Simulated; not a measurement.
# Phonon transport in CsSnI3 (Pm-3m), part 2 of 2

How well does the lattice of CsSnI3 conduct heat?

DFT RPBE, scalar-relativistic, plane waves, PAW.

So far. Step 2 (Probe on a coarse mesh): The start is under 1.9 GPa at this level and looks like an insulator or semiconductor on this mesh. Step 5 (Tight relaxation): The residual pressure is 5.1e-4 GPa, small enough for phonons.

The database entry behind the starting cell lists a temperature of 500 K, so it need not match the best structure at ambient conditions.

In doubt: the program warns that the response may not be converged on this k-mesh, which bears on the force constants and all frequencies.

## 6. A faulty attempt

This input was changed on purpose, to see how the program answers.

File input.yaml:

```yaml
crystal:
  lattice:
    - [6.4467994377, 0.0, 0.0]
    - [0.0, 6.4467994377, 0.0]
    - [0.0, 0.0, 6.4467994377]
  atoms:
    - { symbol: Cs, position: [0.0, 0.0, 0.0] }
    - { symbol: Sn, position: [0.5, 0.5, 0.5] }
    - { symbol: I, position: [0.0, 0.5, 0.5] }
    - { symbol: I, position: [0.5, 0.0, 0.5] }
    - { symbol: I, position: [0.5, 0.5, 0.0] }
kpoints:
  mp_grid: { grid: [3, 3, 3] }
hamiltonian:
  xc: rpbe
scf:
  occupations: { method: fixed }
  max_iter: 80
output:
  eigenvalues: true
phonons:
  supercell: [1, 1, 1]
  dielectric: false
  third_order: { supercell: [1, 1, 1], pair_cutoff: 4.709 }
  lattice_thermal_conductivity:
    qmesh: [5, 5, 5]
    temperatures: [300]
    isotope_mass_variance: [{ species: I, variance: 0.0 }, { species: Sn, variance: 0.0003341 }]
```

The run is started by

```bash
$ dft run input.yaml --threads 8 --pin off --max-ram 16384MiB --backend cpu --events-out ev --progress --plain --runs-dir out
```

Numbers of over 12 decimals in the logs are rounded to 6 here.

What it wrote:

```text
Error: invalid value for `phonons.lattice_thermal_conductivity.isotope_mass_variance`: Cs has no entry — state its isotope mass variance, 0 for a single isotope: `- { species: Cs, variance: <g> }`
```

Elapsed: 0.04 s, on 8 threads of Intel Xeon at 2.70GHz, shared host; peak memory 0.039 GiB.

The program refused the input before any cycle.

The program's message: “Error: invalid value for `phonons.lattice_thermal_conductivity.isotope_mass_variance`: Cs has no entry — state its isotope mass variance, 0 for a single isotope: `- { species: Cs, variance: <g> }`”

The fault put into the input: no isotope entry for a species.

## 7. A first look at the harmonic spectrum

Third-order constants cost many supercell runs, so a linear-response run first checks that the crystal is harmonically stable.

input.yaml, the sections that differ from step 6:

```yaml
kpoints:
  mp_grid: { grid: [4, 4, 4] }
scf:
  occupations: { method: fixed }
phonons:
  method: dfpt
  dielectric: true
  rigid_motions: translations
  qmesh: [2, 2, 2]
  temperatures: { t_max: 1000, t_step: 50 }
  qpath:
    path:
      - [[0.0, 0.0, 0.0], [0.0, 0.5, 0.0], [0.5, 0.5, 0.0], [0.0, 0.0, 0.0], [0.5, 0.5, 0.5], [0.0, 0.5, 0.0]]
      - [[0.5, 0.5, 0.5], [0.5, 0.5, 0.0]]
    npoints: 10
# crystal, hamiltonian, output: as in step 6
```

What it wrote:

```text
[...]
Crystal: 5 atoms, lattice volume = 267.937 Å³
Basis set: ecut = 420 eV, 5257 PW (Γ), exchange–correlation on 90×90×90 points (8 copies of the dense FFT grid, shifted against one another)
Bands: 45, of which v1, the nominal top of the filled ones, is band 37 counted from 1 (36 counted from 0)
Symmetry: 48 space group operations
k-points: 30 of 64 (irreducible under 2 space group operations, time reversal used)
[...]
SCF iter   1: F=—  HF=-34284.214270 eV  |F-HF|=—  |Δ(HF+E_count)|=         —  Δρ=1.46e-3  dr2=7.49e-3  ethr=1.77e-3  ⟨swp⟩=5.7  Hψ=4610  notcnv=0  defer=159
[...]
SCF iter   9: F=-34284.212464 eV  HF=-34284.212464 eV  |F-HF|=7.28e-12  |Δ(HF+E_count)|=  7.06e-10  Δρ=4.73e-8  dr2=7.14e-12  ethr=1.00e-12  ⟨swp⟩=19.1  Hψ=10004  notcnv=0
SCF 1 converged in 9 iterations: F = -34284.212464 eV  dr2 = 7.14e-12
[...]
DFPT response loops at Γ: preconditioner auto → none (the input reference at scf.mixing.eps_inf says where Resta's filter doesn't serve); β = 0.50; Broyden in place of MSR1
── the response to a field inside a basis, on 8×8×8 k-points: an SCF that follows is theirs, and a resumed run solves both again ──
Bands: 38, of which v1, the nominal top of the filled ones, is band 37 counted from 1 (36 counted from 0)
k-points: 20
[...]
Eigensolver: Dense (20 Hₖ)
SCF iter   1: F=—  HF=-34284.153075 eV  |F-HF|=—  |Δ(HF+E_count)|=         —  Δρ=5.36e-4  dr2=1.33e-3  ethr=1.00e-1
[...]
SCF iter   5: F=-34284.152792 eV  HF=-34284.152792 eV  |F-HF|=2.03e-8  |Δ(HF+E_count)|=   8.84e-8  Δρ=2.61e-6  dr2=5.86e-8  ethr=8.47e-10
SCF 1 converged in 5 iterations: F = -34284.152792 eV  dr2 = 5.86e-8
[...]
WARN: field response: inside a basis, on 8×8×8 points, no mesh in reach settles it: take ε∞, Z* and everything formed from them with what they may err, as stated (eps_inf_uncertainty, zstar_uncertainty_e), and compare with field_mesh: kpoints on a denser kpoints.mp_grid
WARN: field response: ε∞ stands inside a basis, on 8×8×8 points; the force constants stand on the 4×4×4 k-mesh, whose period is 8.09 times the interband length at k = (-0.5000, -0.5000, -0.5000), direct gap 0.798 eV, under 14: take them and everything formed from them as unconverged, and compare with a denser kpoints.mp_grid
NSCF: frozen V_eff on 10 k-points
[...]
SCF converged after 9 iterations
Free energy (F): -34284.212464 eV
[...]
Internal energy: -34284.212464 eV  (E = F + TS)
E sigma→0 (E₀):  -34284.212464 eV
Fermi energy:    3.855018 eV
[...]
--- Band table (eV; the first three rows and the last of 30) ---
  k-point 0: bands = [... 33 lower, 2.1920, 2.2949, 2.2949, 2.2949, 6.7890, 7.8327, 7.8327, 8.1343, ... 4 higher]
  k-point 1: bands = [... 33 lower, 2.1371, 2.2449, 2.2449, 2.2788, 6.8203, 7.2911, 8.1134, 8.1518, ... 4 higher]
  k-point 2: bands = [... 33 lower, 2.0846, 2.2173, 2.2173, 2.6396, 5.3030, 8.0990, 8.1106, 8.1106, ... 4 higher]
  k-point 29: bands = [... 33 lower, 2.6592, 2.6592, 2.6592, 3.8550, 4.6531, 4.6531, 4.6531, 7.6322, ... 4 higher]
--- Phonons (Γ-DFPT): 4 representative perturbations + reference, on 30 of 64 k-points (Σ response iterations 12) ---
  k mesh reduced under 2 symmetry operations, with k and −k counted as one. Each operation leaves every solved perturbation unchanged. A smaller set is not considered because the run solves the response to a homogeneous field
  ASR residual: 8.887e-5 → 0.000e0 eV/Å²; symmetrization residual: 5.732e-5 eV/Å²
  ASR residual per site (eV/Å²): 8.80e-5 8.89e-5 7.99e-5 7.99e-5 7.99e-5
  Γ frequencies (cm⁻¹): -64.11 -64.11 -64.11 0.00 0.00 0.00 11.77 11.77 11.77 18.60 18.60 18.60 37.03 37.03 37.03
  ε∞ (high-frequency dielectric tensor):
        6.785190     0.000000     0.000000
        0.000000     6.785190     0.000000
        0.000000     0.000000     6.785190
  softest optical mode at Γ: -64.11 cm⁻¹; the repairs (sum rule, projections) moved no ω² at Γ by more than (1.47 cm⁻¹)²
  Born effective charges Z* (e; rows j = field, columns β = displacement):
    site 0:
         1.35919   -0.00000    0.00000
         0.00000    1.35919    0.00000
         0.00000    0.00000    1.35919
    site 1:
         5.54570    0.00000   -0.00000
        -0.00000    5.54570    0.00000
        -0.00000    0.00000    5.54570
    site 2:
        -5.48072   -0.00000   -0.00000
        -0.00000   -0.71209    0.00000
         0.00000    0.00000   -0.71209
    site 3:
        -0.71209   -0.00000   -0.00000
         0.00000   -5.48072    0.00000
         0.00000    0.00000   -0.71209
    site 4:
        -0.71209    0.00000   -0.00000
         0.00000   -0.71209    0.00000
         0.00000   -0.00000   -5.48072
  Z* charge neutrality: 7.345e-3 e pre-enforcement
  solved inside a basis spanned on kpoints, on 8×8×8 k-points transformed towards the longest dipole, which do not settle them: ε∞ is read to err by 7.5e-2, Z* by 1.8e-1 e (field_mesh: kpoints solves on kpoints); Z* is corrected for what the basis lacks
  optical modes at Γ without the LO–TO term, one row a degenerate level:
      ω (cm⁻¹)  modes    IR ((D/Å)²/amu)
        -64.11      3            34.6942
         11.77      3             1.0847
         18.60      3             0.0000
         37.03      3             0.0500
  optical modes at Γ + LO–TO along q̂ = [1.0000, 0.0000, 0.0000]:
      ω (cm⁻¹)  modes    IR ((D/Å)²/amu)
        -64.11      2            23.1295
         -6.64      1             0.0629
         11.77      2             0.7231
         18.60      3             0.0000
         36.88      1             0.0050
         37.03      2             0.0333
        100.47      1            11.8751
  optical modes at Γ + LO–TO along q̂ = [0.0000, 1.0000, 0.0000]:
      ω (cm⁻¹)  modes    IR ((D/Å)²/amu)
        -64.11      2            23.1295
         -6.64      1             0.0629
         11.77      2             0.7231
         18.60      3             0.0000
         36.88      1             0.0050
         37.03      2             0.0333
        100.47      1            11.8751
  optical modes at Γ + LO–TO along q̂ = [0.0000, 0.0000, 1.0000]:
      ω (cm⁻¹)  modes    IR ((D/Å)²/amu)
        -64.11      2            23.1295
         -6.64      1             0.0629
         11.77      2             0.7231
         18.60      3             0.0000
         36.88      1             0.0050
         37.03      2             0.0333
        100.47      1            11.8751
--- Phonons (arbitrary-q DFPT): 4 irreducible q on the 2×2×2 mesh ---
  q = [0.0000, 0.0000, 0.0000] (star 1, of the zone-centre solve; hermiticity 9.95e-5, symmetrization 2.68e-5): -64.11 -64.11 -64.11 -0.00 0.00 0.00 11.77 11.77 11.77 18.60 18.60 18.60 37.03 37.03 37.03
  q = [0.0000, 0.0000, -0.5000] (star 3, 9 solved perturbations in 216 linear systems a pass and spin channel, the states on 27 of 64 k-point pairs; hermiticity 4.05e-5, symmetrization 2.84e-11): -61.99 -61.99 12.20 12.20 15.00 15.00 23.98 25.88 25.88 30.35 31.05 36.81 36.81 88.16 95.28
[...]
sum rule: each row above includes the acoustic sum rule's correction from the zone centre's row sums; it moved no ω² by more than (0.45 cm⁻¹)²
  mesh force constants: q→R imaginary residual 8.10e-18; ASR residual 8.887e-5 → 0.000e0 eV/Å²; symmetrization residual 3.997e-15 eV/Å²
  interpolated dispersion: 63 rows × 15 modes
  density of states and harmonic sums: on the 10×10×10 q-mesh, interpolated from the force constants of a 2×2×2 supercell (with the dipole–dipole term)
  largest difference from the sums on the solved wave vectors: F 1.84e-1 eV, S 2.31e-4 and C_V 4.75e-5 eV/K
  zero-point energy: 0.031603 eV/cell   skipped modes (ω ≤ 0): 123, of them read as no rigid motion or as one in doubt: 120 (2.082e0 modes/cell left out, lowest -64.11 cm⁻¹)   left out of the sums: 1.39e-1 of the cell's modes: C_V's classical limit lies that fraction below 3 k_B per atom; for a crystal, a wire or a layer, F and S can be off by more, and a phonons.interpolated_qmesh denser along its periods is the remedy for the sampling
```

Run time: 4.4 min. Hardware: 8 threads; peak memory 2.2 GiB.

This step gave:

```yaml
lowest_frequency_on_the_path: -64.11 cm⁻¹
point_group: m-3m
highest_frequency: 102.8 cm⁻¹
```

LO-TO term included. Phonon branches along the path, in cm⁻¹:

| point | branch 1 | branch 2 | branch 3 | branch 4 | branch 12 | branch 13 | branch 14 | branch 15 |
| --- | --- | --- | --- | --- | --- | --- | --- | --- |
| Γ | -64 | -64 | -7 | 0 | 37 | 37 | 37 | 100 |
| X | -62 | -62 | 12 | 12 | 37 | 37 | 88 | 95 |
| M | -60 | -18 | 13 | 16 | 78 | 90 | 90 | 99 |
| Γ | -64 | -64 | -7 | 0 | 37 | 37 | 37 | 100 |
| R | -18 | -18 | -18 | 15 | 93 | 93 | 93 | 103 |
| X | -62 | -62 | 12 | 12 | 37 | 37 | 88 | 95 |
| jump to R | -18 | -18 | -18 | 15 | 93 | 93 | 93 | 103 |
| M | -60 | -18 | 13 | 16 | 78 | 90 | 90 | 99 |

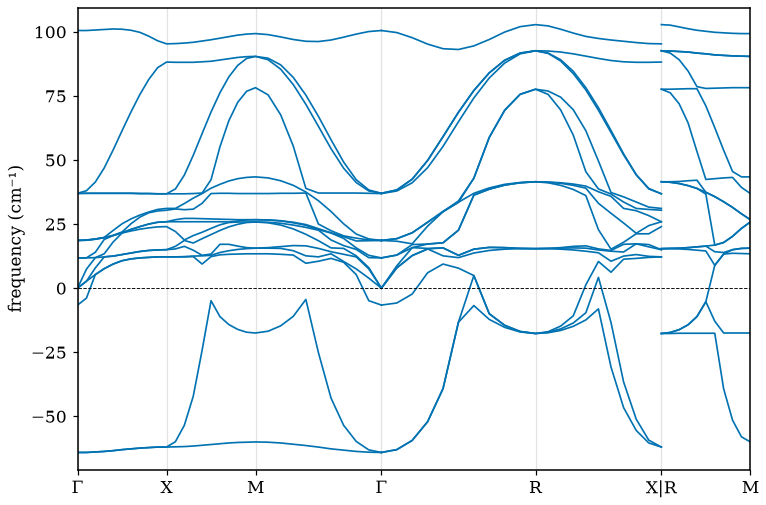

Phonon branches along the path.

The phonon density of states has structure finer than the step of the table below, so its rows give means over 10 cm⁻¹, whole bins alone (the curve runs from -65 to 103 cm⁻¹). Peaks (cm⁻¹: height): -15.0: 0.0835, 15.0: 0.573, 97.0: 0.289.

Tetrahedra on 10 10 10, mean over bins of 2 cm⁻¹. The phonon density of states by wavenumber; means over each step:

| wavenumber (cm⁻¹) | phonon density of states (1/cm⁻¹/cell) |
| --- | --- |
| -60 | 0.0532 |
| -50 | 0.0282 |
| -40 | 0.0181 |
| -30 | 0.0166 |
| -20 | 0.0361 |
| -10 | 0.0528 |
| 0 | 0.00989 |
| 10 | 0.238 |
| 20 | 0.300 |
| 30 | 0.186 |
| 40 | 0.171 |
| 50 | 0.0575 |
| 60 | 0.0556 |
| 70 | 0.0546 |
| 80 | 0.0593 |
| 90 | 0.0707 |

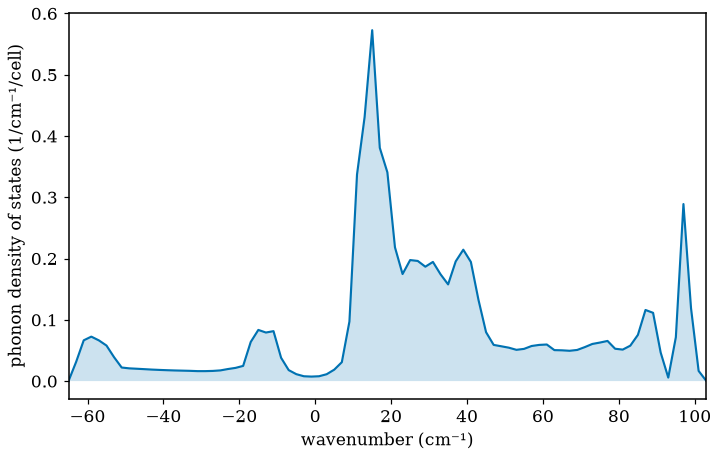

Phonon density of states against wavenumber.

Born charge (rows field, columns displacement) (e), principal values of the symmetric part by kind of site:

| atom | atoms with these values | low | middle | high | mean |
| --- | --- | --- | --- | --- | --- |
| Cs1 | 1 | 1.36 | 1.36 | 1.36 | 1.36 |
| Sn2 | 1 | 5.55 | 5.55 | 5.55 | 5.55 |
| I3 | 3 | -5.48 | -0.71 | -0.71 | -2.30 |

In full for Cs1:

```
1.36 0.00 0.00
0.00 1.36 0.00
0.00 0.00 1.36
```

ε∞:

```
6.79 0.00 0.00
0.00 6.79 0.00
0.00 0.00 6.79
```

The lowest solved frequency is -64.1 cm⁻¹, so the cell is unstable here and gives no valid free energy.

## 8. Outcome

```json
{
  "lowest frequency at the solved wavevectors": "-64.1 cm⁻¹",
  "conductivity": "not obtained"
}
```

What this shows: No conductivity was obtained: the harmonic spectrum has imaginary modes, so lifetimes built on it are undefined. A phase that is stabilised by thermal motion needs phonons at temperature first. The softest solved mode is 64i cm⁻¹ at q = (0, 0, 0), and 4 of 4 solved wavevectors carry a mode beyond 8i cm⁻¹. The starting cell comes from a crystallographic database, so the instability may belong to the level of theory or to the 0 K harmonic picture and not to the crystal; this functional changes the volume by +12 % against that cell. The log warns that the k-mesh is coarse for the response calculation and asks for a check on a denser one. The PAW files were made for PBE and are used here under another functional, for which the program regenerates the frozen cores. The cell of these runs is 12 % larger in volume than the database cell; frequencies and all that rests on them shift with it.

[Logs are printed without paths, hosts, clocks, repeated set-up lines and the standing remarks that a program may print on its own settings, such as how far it seeks lower states.]

[Hosts, paths, dates, database ids (printed as entryN), source tags and the programs' standing remarks are cut or masked in the printed files.]

[A step with changed settings may run another functional than the one named; its input shows which.]

[Pressures of single members of a volume series are the stress at the run's cutoff; with an incomplete basis they can lie off −dE/dV of the same runs, and they are not shown converged.]
